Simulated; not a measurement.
# CaS: from ε₂ to the dielectric constant ε∞

Oldhamite (CaS), cubic, space group Fm3̄m (No. 225), a = 5.686 Å. The response was computed with PBE, for independent particles, on a mesh of 6 × 6 × 6 k-points, with Gaussian lines of 0.25 eV full width.

By the Kramers–Kronig relation, ε₂ at all energies fixes ε₁ at zero, which with the ions held still is ε∞.

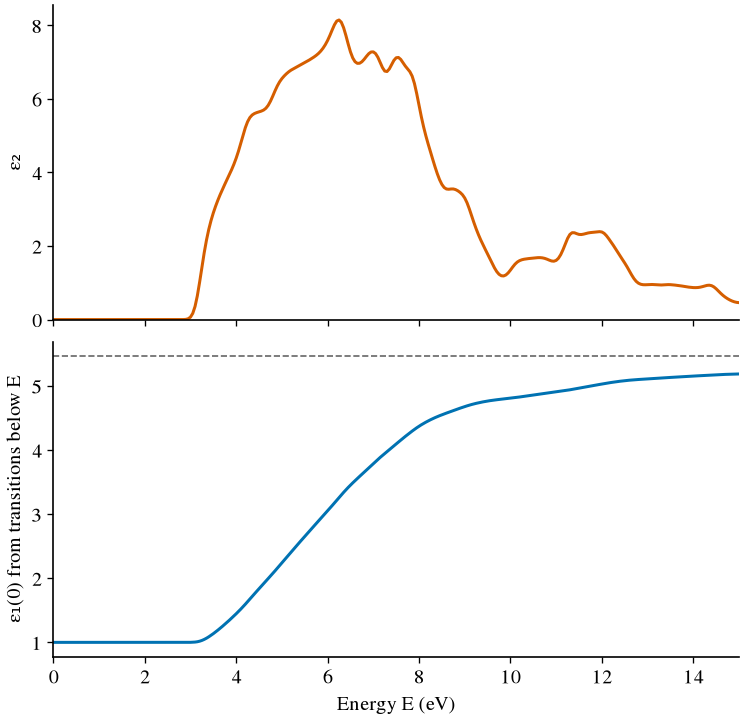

The lower curve adds up the transitions by ε₁(0) = 1 + (2/π) ∫ ε₂(E)/E dE, from zero to the energy on the axis. The dashed line marks where the run's own curve of ε₁ starts, 5.46. Half of what exceeds 1 is reached at 6.2 eV; transitions above 8 eV add 1.09. The integral ends at 5.19, so a small part comes from transitions beyond the plot. Weighted with E instead of 1/E, the same integral counts electrons: up to 15 eV it comes to 6.6 electrons for each CaS.

Local fields, left out here, as a rule lower ε∞. Excitons are missing, so measured absorption is stronger near its onset. Since PBE tends to underestimate gaps, a measured ε∞ is probably lower.

Cost of the run (SCF and optical response, PBE, CaS, 2 atoms, k-mesh 7×7×7, cutoff 420 eV, dense mesh 6×6×6): 2.3 s of wall time on 4 threads of Arm Neoverse V1, shared host.
